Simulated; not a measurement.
**Single-point calculation, with input and output: SrTiO3**

- system: SrTiO3 (5 atoms in the cell)
- method: DFT LDA, scalar-relativistic, plane waves, PAW, no spin polarisation

The structure derives from a Materials Project entry. It belongs to a series of runs on one base structure; here: band edges of the strained film's bulk.

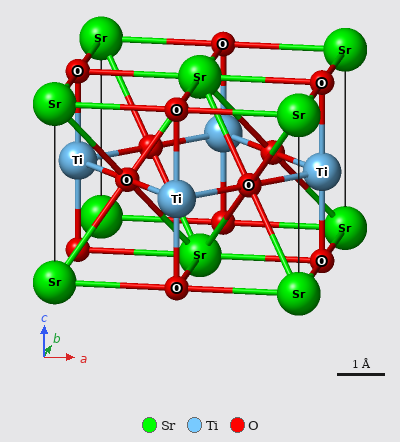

Figure 1. The input geometry (ball-and-stick view of the cell 2 times as large as that of the calculation, set on its symmetry axes, seen slightly off an axis).

## The input
```yaml
crystal:
  lattice:
    - [3.9749643228, 0.0, 0.0]
    - [0.0, 5.6214484553, -6.662e-07]
    - [0.0, -2.8107245389, 2.6720357468]
  atoms:
    - { symbol: Sr, position: [0.0, 0.0, 0.0] }
    - { symbol: Ti, position: [0.5, 0.5, 0.0] }
    - { symbol: O, position: [0.5, 0.5, 0.5] }
    - { symbol: O, position: [0.0, 0.5, 0.0] }
    - { symbol: O, position: [0.5, 0.0, 0.5] }
basis:
  ecutwfc: 420
kpoints:
  mp_grid: { grid: [9, 6, 13] }
  band_path: { path: [VBM, CBM], npoints: 2 }
hamiltonian:
  xc: lda
scf:
  occupations: { method: gaussian, width: 0.1 }
output:
  forces: true
  stress: true
  eigenvalues: true
```

Run on 4 threads of Arm Neoverse V1, 24 GiB of memory available, shared host.

Launched with:
```bash
dft run input.yaml --threads 4 --pin off --max-ram 8192MiB --backend cpu --events-out ev --progress --plain --runs-dir out
```

## Output
```
Warning: crystal.lattice misses the space group found at crystal.symmetry.tolerance 1.0e-5 in a digit that the deck types, which is why this is a warning: making the lattice exact moves one of its numbers by a whole unit of that number's last typed decimal, or more. The operation that it misses by the most changes a squared length by the fraction 4.70e-7. The run uses the lattice that is a stretch of the typed one, with no rotation, onto the one that keeps every operation to a double's rounding (on a very oblique basis the stretch itself rounds by more); the deck's lattice vector that moved farthest moved by 6.61e-7 Å. To run the lattice as typed, set crystal.symmetry.tolerance under 4.69e-7, the least fraction by which an operation that the lattice misses changes a squared length (the same key also sets how far an atom may lie from its image, so lowering it can lose operations that the atoms keep only within it), or set crystal.symmetry.detect: false (a key that needs symmetry detection or time reversal refuses this as the deck is read). crystal.lattice made exact, in Å and degrees: [[3.9749643228, 0.0, 0.0], [0.0, 5.6214484553000394, -5.694939787723769e-9], [0.0, -2.810724224943052, 2.6720354165474878]]. Pasted over the deck's crystal.lattice, beside positions in fractional coordinates, it runs the same cell (given as lengths and angles, that cell in the form's own orientation, a rigid turn of the misfit's size from the one run here, for which a checkpoint.post_process_only pass over this run's state can be refused: where this run relaxes nothing, give such a pass this deck's own crystal.lattice, as typed; behind a relaxation, as crystal.lattice, the state's own cell, identity.cell in its checkpoint.json), and a matrix so pasted ends this notice, except on a very skew basis of the lattice, where the rounding of the pasted numbers themselves can read as a misfit: the cell is then moved again, and that move is told again. The lattice as run is in this notice's lattice.as_run_ang field (Run.prep()["deck_notices"] in Python, the deck_notice line of an events file, deck_notices of dft run --dry-run=json, or deck_notices in record.json in the deck's checkpoint.write directory).
Warning: crystal.symmetry: narrowed to the stabiliser of the k-point mesh — unitary ops 8 → 4; excluded 4 operations that carry a point of the 9×6×13 mesh (shift [0, 0, 0]) off the mesh (the run samples exactly the mesh kpoints.mp_grid names, as under crystal.symmetry.detect: false, and its converged state has the mesh's symmetry, not the crystal's; ε∞, the Born charges and the force constants of a linear response (`dielectric:` by the response, `phonons.method: dfpt`) are averaged over those of the crystal's operations that the state keeps within a tolerance, where `mesh_tensors`, `unaveraged_element` or `gamma_mean_max_change_ev_ang2` stands beside them; a row that `dielectric.field_direction` solves alone is averaged likewise, with nothing beside; a Γ-centred mesh of equal divisions is mapped onto itself by every operation and keeps the whole group, as does a half-shifted one under kpoints.further_shifts: images)
Engine: dft, aarch64-unknown-linux-gnu
Pseudopotentials: kind: paw
Pseudopotential: Sr, paw, valence charge 10, recommended cutoff 420 eV (normal), Sr.paw
Pseudopotential: Ti, paw, valence charge 12, recommended cutoff 420 eV (normal), Ti.paw
Pseudopotential: O, paw, valence charge 6, recommended cutoff 420 eV (normal), O.paw
Functional definition: SPW92
  exchange = slater_x
  correlation = pw_c
Crystal: 5 atoms, lattice volume = 59.707 Å³
Basis set: ecut = 420 eV, 1181 PW (Γ)
Bands: 25, of which v1, the nominal top of the filled ones, is band 20 counted from 1 (19 counted from 0)
Symmetry: 4 space group operations
k-points: 200 of 702
Non-local potential: Sr, projectors of the file, l = 0: 3, l = 1: 2, l = 2: 2
Non-local potential: Ti, projectors of the file, l = 0: 3, l = 1: 2, l = 2: 3, l = 3: 1
Non-local potential: O, projectors of the file, l = 0: 2, l = 1: 2, l = 2: 1
PAW form: soft (Blöchl's): semilocal exchange-correlation on the pseudo side does not see the compensation charge
PAW frozen core: Sr, regenerated for the run's functional, and the local potential with it (the file was generated under x = pbe(κ = 0.804, μ = 0.2195149727645171), c = pbe(β = 0.06672455060314922))
PAW frozen core: Ti, regenerated for the run's functional, and the local potential with it (the file was generated under x = pbe(κ = 0.804, μ = 0.2195149727645171), c = pbe(β = 0.06672455060314922))
PAW frozen core: O, regenerated for the run's functional, and the local potential with it (the file was generated under x = pbe(κ = 0.804, μ = 0.2195149727645171), c = pbe(β = 0.06672455060314922))
PAW one-centre angular grid: Sr, 110 points (default); XC on 64 Gauss nodes
PAW one-centre angular grid: Ti, 590 points (default); XC on 64 Gauss nodes
PAW one-centre angular grid: O, 110 points (default); XC on 64 Gauss nodes
Initial density: superposition of atomic densities (neutral atoms: chi_scale 0, normalization atom), corrected by the library's trained network
Initial wavefunctions: pseudopotential atomic-orbital guess
Functional: x = slater, c = lda
SCF iter   1: F=—  HF=-7569.336067 eV  |F-HF|=—  |Δ(HF+E_count)|=         —  Δρ=1.94e-2  dr2=2.11e-1  ethr=1.77e-3  ⟨swp⟩=6.4  Hψ=25541  notcnv=0
preconditioner: auto → Resta (q_TF=auto, 2.552 Å⁻¹)  ε∞=5.8  [insulator: Δε(μ)=1.379 eV  Ē_g=12.023 eV  σ=0.100 eV  W_gap=1.00  n_scr=18 (ndim 8)  ℏωp=26.3 eV  f_vac=0.000  D(μ)=0.00/eV (n_scr^D=0)  ε∞_Penn≈5.8]
SCF iter   2: F=—  HF=-7569.297566 eV  |F-HF|=—  |Δ(HF+E_count)|=   3.85e-2  Δρ=5.98e-3  dr2=2.39e-2  ethr=5.28e-4  ⟨swp⟩=2.2  Hψ=8805  notcnv=0  defer=190
SCF iter   3: F=—  HF=-7569.293398 eV  |F-HF|=—  |Δ(HF+E_count)|=   4.17e-3  Δρ=2.04e-3  dr2=2.69e-3  ethr=5.99e-5  ⟨swp⟩=2.0  Hψ=5350  notcnv=0  defer=190
SCF iter   4: F=—  HF=-7569.292820 eV  |F-HF|=—  |Δ(HF+E_count)|=   5.77e-4  Δρ=1.76e-4  dr2=1.62e-5  ethr=6.73e-6  ⟨swp⟩=2.0  Hψ=5242  notcnv=0  defer=190
SCF iter   5: F=—  HF=-7569.292824 eV  |F-HF|=—  |Δ(HF+E_count)|=   3.51e-6  Δρ=5.03e-5  dr2=1.28e-6  ethr=4.05e-8  ⟨swp⟩=2.6  Hψ=8945  notcnv=0  defer=193
SCF iter   6: F=-7569.292824 eV  HF=-7569.292824 eV  |F-HF|=1.63e-8  |Δ(HF+E_count)|=   1.03e-7  Δρ=1.09e-5  dr2=4.83e-8  ethr=2.50e-10  ⟨swp⟩=9.0  Hψ=28347  notcnv=0
SCF 1 converged in 6 iterations: F = -7569.292824 eV  dr2 = 4.83e-8
  greatest PAW one-centre occupation: 0.999 electrons in one spin orbital (limit 2), on the Ti atom at site 1 (counted from 0), in its partial waves of l = 0
```

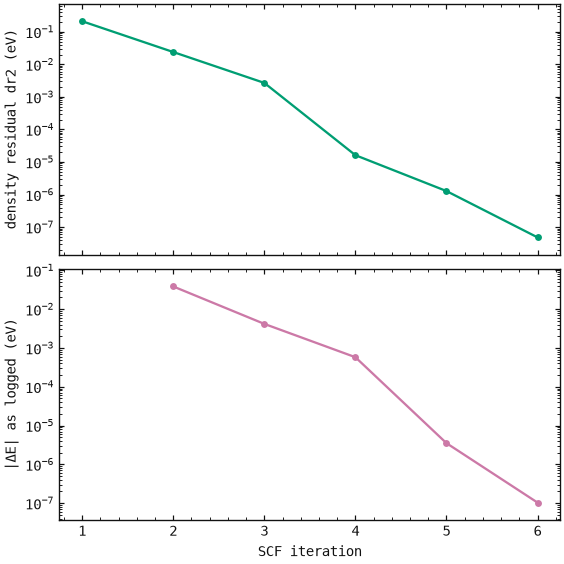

Figure 2. Convergence of the self-consistent field: density residual dr2 and size of the energy change against the SCF iteration. The residual falls at every step.

```
NSCF: frozen V_eff on 80 k-points
NSCF: frozen V_eff on 80 k-points
NSCF: frozen V_eff on 80 k-points
NSCF: frozen V_eff on 80 k-points
NSCF: frozen V_eff on 80 k-points
NSCF: frozen V_eff on 80 k-points
NSCF: frozen V_eff on 26 k-points
NSCF: frozen V_eff on 14 k-points
NSCF: frozen V_eff on 14 k-points
NSCF: frozen V_eff on 14 k-points
NSCF: frozen V_eff on 14 k-points
NSCF: frozen V_eff on 7 k-points
NSCF: frozen V_eff on 3 k-points
SCF converged after 6 iterations
Free energy (F): -7569.292824 eV
Harris-Foulkes:  -7569.292824 eV  (|F-HF|=1.63e-8)
Internal energy: -7569.292824 eV  (E = F + TS)
E sigma→0 (E₀):  -7569.292824 eV
Fermi energy:    10.430830 eV
--- Per-component energies (eV) ---
  E_band       = -216.048516
  E_kinetic    = 1042.674951
  E_local      = -2393.134975  (includes V_loc(G=0)·N_el)
  E_nonlocal   = 361.496705
  E_hartree    = 830.629574
  E_xc         = -489.145645
  E_vxc        = -567.606249  (∫ρ·V_xc dr)
  E_paw        = -4034.414260  (= ΣΔE_a)
  E_vpaw       = -320.751175  (= ΣTr[D̂ρ^β])
  E_aug_tail   = 0.007636  (compensation charges beyond the density's cutoff)
  E_ewald      = -2888.317659
  E_core_change = 0.910850  (= ΣΔE_core)
  E_smearing   = -0.000000  (= −TS)
  E_closure    = -0.000000  (closes the sum)
  Σ components = -7569.292824   (vs F -7569.292824, Δ=0.00e0)
--- Forces (eV/Å), atoms counted from 1 ---
  atom   1  Sr     0.00000000     0.00000000     0.00000000
  atom   2  Ti     0.00000000     0.00000000     0.00000000
  atom   3  O      0.00000000     0.00000000     0.00000000
  atom   4  O      0.00000000     0.00000000     0.00000000
  atom   5  O      0.00000000     0.00000000     0.00000000
  max |Σ_I F_I| component: 0.00e0 eV/Å
--- Stress (GPa, compression-positive) ---
      -11.124310       0.000000       0.000000
        0.000000     -11.299368       0.000029
        0.000000       0.000029       0.033431
  P = ⅓ Tr σ = -7.4634 GPa (-74.634 kbar)
--- Band table (eV; the first three rows and the last of 200) ---
  k-point 0: bands = ["-46.2308", "-22.9465", "-22.8361", "-22.8067", "-22.7978", "-7.5686", "-6.5705", "-6.4809", "-5.0040", "-4.9954", "-4.9412", "6.6501", "6.6736", "6.8895", "8.2947", "8.3407", "8.5160", "9.1230", "9.1945", "9.3869", "11.2447", "11.3518", "11.4105", "13.8062", "14.0167"]
  k-point 1: bands = ["-46.2307", "-22.9597", "-22.8237", "-22.8112", "-22.7973", "-7.5663", "-6.5845", "-6.5012", "-4.9981", "-4.9166", "-4.8902", "6.6403", "6.6594", "6.7274", "8.1665", "8.2357", "8.2955", "8.9523", "9.0288", "9.1022", "11.3905", "11.5999", "11.6214", "13.8968", "14.3163"]
  k-point 2: bands = ["-46.2302", "-22.9817", "-22.8238", "-22.8042", "-22.7962", "-7.5583", "-6.6207", "-6.4940", "-4.9812", "-4.8508", "-4.6794", "6.3282", "6.5502", "6.6176", "7.5762", "7.7650", "8.3439", "8.3476", "8.6187", "8.8718", "11.7621", "12.0394", "12.1334", "14.1086", "15.0644"]
  k-point 199: bands = ["-46.2284", "-22.9240", "-22.8838", "-22.8450", "-22.8148", "-7.0341", "-6.7268", "-6.6371", "-4.8760", "-4.5302", "-4.4318", "4.9639", "5.0470", "5.5080", "6.6395", "6.7775", "7.7967", "7.9853", "8.0299", "9.4071", "13.1311", "13.3648", "13.7006", "15.0125", "17.3957"]
```

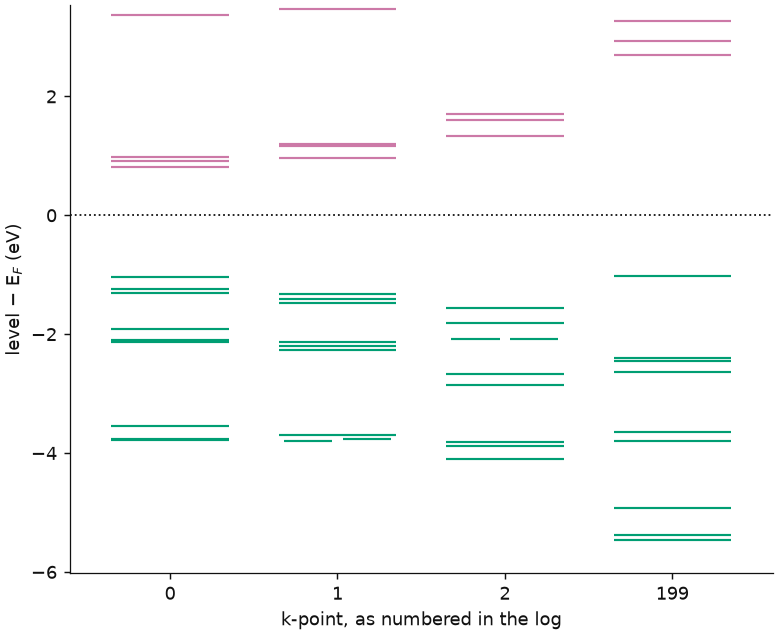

Figure 3. Kohn–Sham levels near the Fermi level (dotted) at the few k-points that the log prints; levels within 0.02 eV of each other stand side by side. Among these points the highest filled and lowest empty levels are 1.84 eV apart; the gap on the full mesh, 1.64 eV, has an edge at a point that isn't printed.

## Results in brief

| quantity | value |
| --- | --- |
| outcome | converged |
| space group (tolerance 0.01 Å) | Cmmm (65) |
| electrons treated | 40 |
| free energy | −7569.2928 eV |
| Fermi energy | 10.431 eV |
| gap on the k-point mesh | 1.64 eV |
| gap on the band path | 1.59 eV |
| pressure | −7.46 GPa |
| largest force (length of the vector) | under 0.001 eV/Å |
| wall time | 11 s (CPU time 40 s) |
| peak memory | 0.52 GiB |

## Remarks

The program warns: the structure was made exactly symmetric; the k-point mesh lowers the symmetry that the run can use.
